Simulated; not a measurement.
# Squeezing and shearing ThTi2O6 (C2/m) (108 atoms): runs compared

Aim: relax ThTi2O6 (C2/m) (108 atoms), then change its volume and shape to read moduli from the stress.

Computed with an electronic-structure code: Kohn-Sham DFT, PBE, PAW (set soft_2), plane waves.

## 1. The cell as built

The cell holds 108 atoms: 12 Th, 24 Ti and 72 O. Cell: a = 9.822 Å, b = 11.472 Å, c = 14.072 Å, α = 90.0°, β = 118.8°, γ = 90.0°. It derives from ThTi2O6 (C2/m), repeated 1×3×2. ThTi2O6, space group C2/m, structure from the Crystallography Open Database, 1 x 3 x 2 conventional cells; every coordinate displaced by a Gaussian of 0.02 Å.

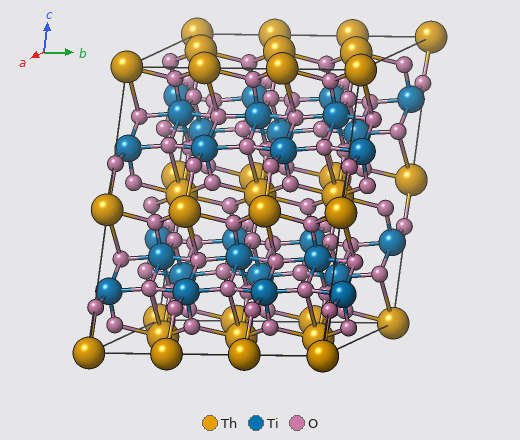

The cell as built. Some periodic images of atoms are drawn too.

What the set-up can't give: The Brillouin zone is sampled at Γ only. No spin–orbit coupling is included, so levels derived from the heavy atoms are approximate.

## 2. The reference run

The reference is a single point at the end of the relaxation.

Every strained cell starts from the geometry of this run, and its atoms are relaxed with the cell held.

Its input, with most atom lines left out:

```yaml
crystal:
  lattice:
    - [9.9382, 3.0e-05, -0.01612]
    - [4.0e-05, 11.51181, -3.0e-05]
    - [-6.88837, -5.0e-05, 12.39585]
  atoms:
    - { symbol: Th, position: [0.99973, 0.99973, 0.99979] }
    - { symbol: Th, position: [0.49995, 0.1664, 0.99987] }
    - { symbol: Ti, position: [0.82328, 0.99972, 0.1963] }
    - { symbol: Ti, position: [0.17635, 0.99973, 0.30336] }
    - { symbol: Ti, position: [0.32327, 0.16639, 0.19629] }
    - { symbol: Ti, position: [0.67639, 0.16638, 0.30337] }
    - { symbol: O, position: [0.77899, 0.16641, 0.20204] }
    [... atom lines 8 to 108 left out ...]
kpoints:
  mp_grid: { grid: [1, 1, 1] }
hamiltonian:
  xc: pbe
scf:
  occupations: { method: gaussian, width: 0.05 }
output:
  forces: true
  stress: true
  populations: true
  dos:
    method: { smearing: { sigma: 0.1 } }
    de: 0.1
    projected: { site_lists: { O: [O], Th: [Th], Ti: [Ti] } }
  eigenvalues: true
  write_density: true
  write_potential: true
  volumetric_format: npy
  elf: true
```

```
free energy per atom   : -2405.8651 eV/atom
r.m.s. force component : 0.00115 eV/Å
pressure               : 0.005769 GPa
```

Filled and empty levels are parted by 3.07 eV at Γ alone; the mesh holds the band edges only if they fold onto it, so the gap at this level can be narrower or closed.

## 3. The runs

Each row is one run, on 4 threads of Intel Xeon Platinum 8488C (Sapphire Rapids), shared host. The free energy is the program's total, comparable only between runs with the same functional, potentials and atoms.

```csv
run,atoms,outcome,"ionic steps, all passes",free energy (eV),time,host memory (GiB)
Single point at the start,108,converged,-,-259828.215,16 s,2.4
Cell and atoms relaxed,108,converged,10,-259833.435,2.4 min,2.5
Single point at the relaxed geometry,108,converged,-,-259833.435,25 s,2.5
Volume -3 %,108,converged,3,-259832.798,46 s,2.4
Volume +3 %,108,converged,3,-259832.860,48 s,2.5
Volume +5 %,108,converged,4,-259831.885,66 s,2.5
Volume -1.5 %,108,converged,3,-259833.279,48 s,2.4
Stretched by 1 % along x,108,converged,3,-259833.330,48 s,2.5
Compressed by 1 % along x,108,converged,3,-259833.330,47 s,2.4
Sheared by 2 % in xy,108,converged,3,-259833.349,49 s,2.4
```

In some runs the program notes that the SCF threshold is loose for the stress.

## 4. Pressure against volume

Atoms are relaxed at each volume, in the scaled cell.

```
volume change (%)  volume (Å³/atom)  energy change (meV/atom)  pressure (GPa)  largest move on relaxing (Å)  bonds  gap (eV)
               -3            12.726                      5.89            4.80                          0.05    240                3.10
             -1.5            12.923                      1.45            2.33                          0.03    240                3.09
               +0            13.119                      0.00            0.01                             -    240                3.07
               +3            13.513                      5.32           -4.18                          0.05    240                3.05
               +5            13.775                     14.35           -6.73                          0.08    240                3.00
```

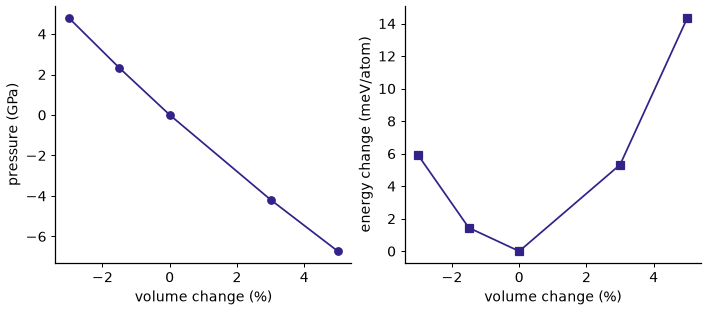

Pressure and energy against volume.

## 5. Uniaxial strain and shear

Stress (GPa, compression positive) less that of the relaxed cell, atoms relaxed:

```csv
strain,xx,yy,zz,xy,energy change (meV/atom)
stretched by 1 % along x,-2.264,-0.897,-1.023,0.000,0.98
compressed by 1 % along x,2.320,0.948,1.100,0.000,0.97
sheared by 2 % in xy,0.015,0.021,-0.004,-0.897,0.79
```

## 6. Findings

The bulk modulus, from the slope of pressure against ln V over the three points nearest the relaxed volume, is 145 GPa; a quadratic over all points gives a pressure derivative of about 3.2. The gap goes from 3.10 eV at the smallest volume to 3.00 eV at the largest, -1.1 eV per unit of ln V by a straight line, on the run's k-points. In the Cartesian axes of the cell, finite differences give C11 = 229, C12 = 92.3, C13 = 106 and C66 = 44.8 GPa (the shear of 2 % is the engineering strain, εxy = 0.01).

Caveats: Strains are finite and relaxations stop at the force tolerance of the input, which can leave moduli too stiff; they are those of a static cell at zero temperature. Volumes are changed with the cell's shape held, so in an anisotropic solid the modulus lies over the one under free hydrostatic load. The program notes that the SCF threshold of the relaxations is loose for the stress.

The DFT runs together took 9 min of wall time.

[Logs are printed without paths, hosts, clocks, repeated set-up lines and the standing remarks that a program may print on its own settings, such as how far it seeks lower states.]

[Hosts, paths, dates, database ids (printed as entryN), source tags and the programs' standing remarks are cut or masked in the printed files.]
